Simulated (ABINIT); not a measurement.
# Quasiparticle gap of AlAs (F-43m) in ABINIT, part 3 of 3

Aim: the G0W0 gap of AlAs (F-43m) on PBE, step by step.

ABINIT 10.8.3; PBE and many-body steps on it, plane waves. Known limits of the many-body steps: not at the basis limit; no spin-orbit coupling; coarse k mesh.

So far. Step 4 (Empty states on the mesh, 4×4×4 mesh, 94 bands): On this mesh the gap is 1.436 eV. Step 5 (Screening, 4×4×4 mesh, 86 bands, screening to 136.1 eV): Local fields lower ε∞ by 11 %. On a Γ-centred mesh this coarse the value itself is usually too large, while a short band sum pulls it down.

## Step 6: Self-energy, 4×4×4 mesh, 86 bands, screening to 136.1 eV

The self-energy is evaluated for the states that the input lists, and the levels follow from it, in one-shot runs by the linearised quasiparticle equation.

This step: G0W0 on PBE, plane waves, norm-conserving pseudopotentials.

File run.abi:

```
acell 3*1.0 Angstrom
rprim 
  0.000000000000 2.830400000000 2.830400000000
  2.830400000000 0.000000000000 2.830400000000
  2.830400000000 2.830400000000 -0.000000000000
ntypat 2
znucl 13 33
natom 2
typat 1 2
xred 
  0.000000000000 0.000000000000 0.000000000000
  0.250000000000 0.250000000000 0.250000000000
pp_dirpath "pseudos"
pseudos "Al.upf, As.upf"
ecut 44
ngkpt 4 4 4
nshiftk 1
shiftk 0 0 0
kptopt 1
chksymbreak 0
istwfk *1
occopt 1
irdwfk 1
optdriver 4
nband 86
gwcalctyp 0
ecutsigx 44
symsigma 1
nkptgw 2
kptgw 
  0.0000000000 0.0000000000 0.0000000000
  0.5000000000 0.5000000000 0.0000000000
bdgw 
  11 17
  12 15
ecuteps 5
irdscr 1
ppmodel 1
indata_prefix "in"
outdata_prefix "out"
tmpdata_prefix "tmp"
```

Command:

```
OMP_NUM_THREADS=1 mpirun -n 8 abinit run.abi > log
```

Numbers of over 12 decimals in the logs are rounded to 6 here.

The program printed:

```text
.Version 10.8.3 of ABINIT. v10.8.2 released Aug 2026.

 Symmetries : space group F-4 3 m (#216); Bravais cF (face-center cubic)
[... echo of the input left out ...]
== DATASET  1 ==================================================================
-   mpi_nproc: 8, omp_nthreads: 1 (-1 if OMP is not activated)

--- !DatasetInfo
iteration_state: {dtset: 1, }
dimensions: {natom: 2, nkpt: 8, mband: 86, nsppol: 1, nspinor: 1, nspden: 1, mpw: 4314, }
cutoff_energies: {ecut:  44.0, pawecutdg:  -1.0, }
electrons: {nelect:   2.60000000E+01, charge:   0.00000000E+00, occopt:   1.00000000E+00, tsmear:   1.00000000E-02, }

 SIGMA: Calculation of the GW corrections

 Based on a program developped by R.W. Godby, V. Olevano, G. Onida, and L. Reining.
 Incorporated in ABINIT by V. Olevano, G.-M. Rignanese, and M. Torrent.
.Using double precision arithmetic ; gwpc =  8

[... cell and pseudopotentials left out ...]
--------------------------------------------------------------------------------

 ==== K-mesh for the wavefunctions ====
 Number of points in the irreducible wedge :     8
[... list of points left out ...]
 Together with 24 symmetry operations and time-reversal symmetry
 yields    64 points in the full Brillouin Zone.

 ==== Q-mesh for screening function ====
 Number of points in the irreducible wedge :     8
[... list of points left out ...]
 Together with 24 symmetry operations and time-reversal symmetry
 yields    64 points in the full Brillouin Zone.

 vcoul_init : cutoff-mode = AUXILIARY_FUNCTION
 q-points for optical limit:   1
     1)      0.000010    0.000020    0.000030
 setmesh: FFT mesh size selected  =    45x   45x   45
          total number of points  =        91125

 Number of electrons calculated from density =   26.0000; Expected =   26.0000
 average of density, n =  0.084958
 r_s =    1.4111
 omega_plasma =   28.1162 [eV]

 === KS Band Gaps ===
  >>>> For spin  1
   Minimum direct gap =   2.0442 [eV], located at k-point      :   0.0000  0.0000  0.0000
   Fundamental gap    =   1.4358 [eV], Top of valence bands at :   0.0000  0.0000  0.0000
                                       Bottom of conduction at :   0.5000  0.5000  0.0000
 SIGMA fundamental parameters:
 PLASMON POLE MODEL  1
 number of plane-waves for SigmaX                 4279
 number of plane-waves for SigmaC and W            169
 number of plane-waves for wavefunctions          4279
 number of bands                                    86
 number of independent spin polarizations            1
 number of spinorial components                      1
 number of k-points in IBZ                           8
 number of q-points in IBZ                           8
 number of symmetry operations                      24
 number of k-points in BZ                           64
 number of q-points in BZ                           64
 number of frequencies for dSigma/dE                 9
 frequency step for dSigma/dE [eV]                0.25
 number of omega for Sigma on real axis              0
 max omega for Sigma on real axis  [eV]           0.00
 zcut for avoiding poles [eV]                     0.10

 EPSILON^-1 parameters (SCR file):
 dimension of the eps^-1 matrix on file            169
 dimension of the eps^-1 matrix used               169
 number of plane-waves for wavefunctions          4279
 number of bands                                    86
 number of q-points in IBZ                           8
 number of frequencies                               2
 number of real frequencies                          1
 number of imag frequencies                          1

 matrix elements of self-energy operator (all in [eV])

 Perturbative Calculation

--- !SelfEnergy_ee
iteration_state: {dtset: 1, }
kpoint     : [   0.000,    0.000,    0.000, ]
spin       : 1
KS_gap     :    2.044
QP_gap     :    2.769
Delta_QP_KS:    0.725
data: !SigmaeeData |
     Band     E0 <VxcDFT>   SigX SigC(E0)      Z dSigC/dE  Sig(E)    E-E0       E
       11   4.434 -13.057 -14.997   1.370   0.786  -0.272 -13.505  -0.448   3.985
       12   4.434 -13.057 -14.997   1.370   0.786  -0.272 -13.505  -0.448   3.985
       13   4.434 -13.057 -14.997   1.370   0.786  -0.272 -13.505  -0.448   3.985
       14   6.478 -11.857  -7.665  -3.845   0.794  -0.259 -11.581   0.276   6.754
       15   8.727  -9.563  -5.073  -4.286   0.787  -0.271  -9.402   0.161   8.888
       16   8.727  -9.563  -5.073  -4.286   0.787  -0.271  -9.402   0.161   8.888
       17   8.727  -9.563  -5.073  -4.286   0.787  -0.271  -9.402   0.161   8.888

--- !SelfEnergy_ee
iteration_state: {dtset: 1, }
kpoint     : [   0.500,    0.500,    0.000, ]
spin       : 1
KS_gap     :    3.609
QP_gap     :    4.260
Delta_QP_KS:    0.650
data: !SigmaeeData |
     Band     E0 <VxcDFT>   SigX SigC(E0)      Z dSigC/dE  Sig(E)    E-E0       E
       12   2.260 -11.610 -14.419   1.940   0.773  -0.293 -12.282  -0.672   1.589
       13   2.260 -11.610 -14.419   1.940   0.773  -0.293 -12.282  -0.672   1.589
       14   5.870  -8.423  -4.736  -3.713   0.803  -0.246  -8.444  -0.021   5.848
       15   6.735  -9.140  -5.244  -3.747   0.800  -0.250  -9.021   0.119   6.853

== END DATASET(S) ==============================================================
================================================================================

 -outvars: echo values of variables after computation  --------
           etotal      0.0000000000E+00
            nband          86
             nkpt           8
          spgroup         216
 [... the other variables as echoed above ...]

 Calculation completed.
```

Elapsed: 4.4 s, on 8 MPI ranks of Arm Neoverse V2, shared host; peak memory 0.99 GiB; 34 s of CPU time.

Numbers from this step:

- G0W0 gap on the points computed: 1.863 eV
- starting gap on the mesh: 1.436 eV
- k of the valence top: 0, 0, 0
- k of the conduction bottom: 0.5, 0.5, 0
- Z at the valence top: 0.786
- Z at the conduction bottom: 0.803
- least direct G0W0 gap on the computed points: 2.769 eV

The gap on the mesh goes from 1.44 eV to 1.86 eV, a correction of +0.43 eV.

Limits: finite bands, cutoff and mesh; no spin-orbit coupling; coarse k mesh. v1 is the top filled band, c1 the lowest empty one. Levels before and after the correction, in eV, zero at the valence-band top of each column:

```
           conduction bottom  valence top
Kohn-Sham               1.44         0.00
     G0W0               1.86         0.00
```

```
                       level  energy (eV)
Kohn-Sham            Γ v3-v1        0.000
Kohn-Sham               Γ c1        2.044
Kohn-Sham            Γ c2-c4        4.293
Kohn-Sham  (0.5 0.5 0) v2-v1       -2.173
Kohn-Sham     (0.5 0.5 0) c1        1.436
Kohn-Sham     (0.5 0.5 0) c2        2.301
     G0W0            Γ v3-v1        0.000
     G0W0               Γ c1        2.769
     G0W0            Γ c2-c4        4.903
     G0W0  (0.5 0.5 0) v2-v1       -2.396
     G0W0     (0.5 0.5 0) c1        1.863
     G0W0     (0.5 0.5 0) c2        2.868
```

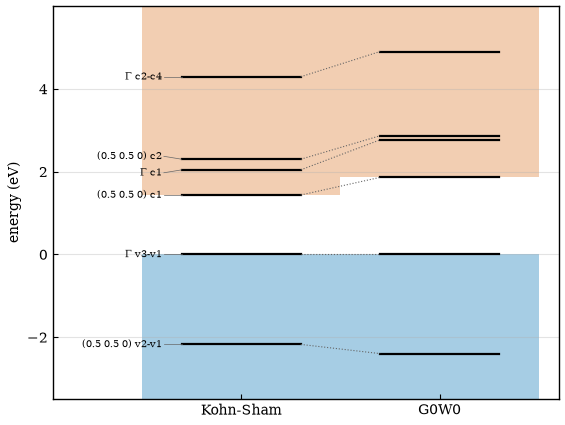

Levels before and after the correction. Shaded: valence and conduction bands.

## Step 7: Where the time went

Times are wall times on 8 MPI ranks of Arm Neoverse V2, shared host, good to a factor of about two.

```
                          step   time  share  memory (GiB)
                  ground state  7.7 s   15 %          0.66
bands along the symmetry lines   12 s   23 %          0.58
      empty states on the mesh   13 s   26 %           0.6
                     screening   13 s   26 %           1.4
                   self-energy  4.4 s    9 %          0.99
```

## Step 8: Outcome

| Item | Value |
| --- | --- |
| PBE gap | 1.44 eV, indirect |
| G0W0 gap on the mesh | 1.86 eV |
| GW settings | 4×4×4 mesh, 86 bands, screening to 136.1 eV, Godby-Needs plasmon pole |
| known limits | not at the basis limit; no spin-orbit coupling; coarse k mesh |

G0W0 moves the gap on the mesh from 1.44 eV to 1.86 eV (+0.43 eV), with Z of 0.79 and 0.80 at the edges. Local fields lower the RPA ε∞ on this mesh from 15.95 to 14.21; a Γ-centred mesh this coarse tends to raise both, most where the direct gap is narrow, while a short band sum lowers them. Only 2 of the mesh's irreducible points were corrected, so a valley elsewhere could overtake. Against experiment, by G0W0@PBE: the direct gap of 2.77 eV lies −0.25 eV from the measured 3.018 eV (direct, 300 K, quoted 2023). An exciton line or allowed optical edge lies below the quasiparticle gap by the binding energy; a forbidden edge can push the onset above it. The calculation has static nuclei and no excitons; a measured gap holds zero-point and thermal motion, which mostly lowers it. Bands and cutoff are finite, so the gap is not at the basis limit. The miss can reach some tenths of an eV and take either sign; the mesh is an error of its own. In the G0W0 run levels were corrected at 2 k points alone, so a gap called «on the mesh» is the least over those, and an edge elsewhere would be missed. The 4×4×4 mesh is coarse for this cell, which bears on the long-range parts of exchange and screening. The many-body steps are scalar-relativistic: spin-orbit coupling is not in them.

[Paths, hosts, dates, memory and timing lines, banners, echoed tables and standing remarks are left out of the program output.]

[Logs are printed without paths, hosts, clocks, repeated set-up lines and the standing remarks that a program may print on its own settings, such as how far it seeks lower states.]

[Runs of the session that timed out or met a known fault of the program may be left out.]

[Hosts, paths, dates, database ids (printed as entryN), source tags and the programs' standing remarks are cut or masked in the printed files.]

[G0W0 gaps are taken among the corrected bands and points alone; a level outside them can change the order at an edge.]

[Where the unnamed code stands beside ABINIT at settings called matched, ABINIT's density can come from a denser mesh and the files from another edition; pairs whose starting gaps differed by over 0.03 eV were left out, so agreement reads better than it is.]
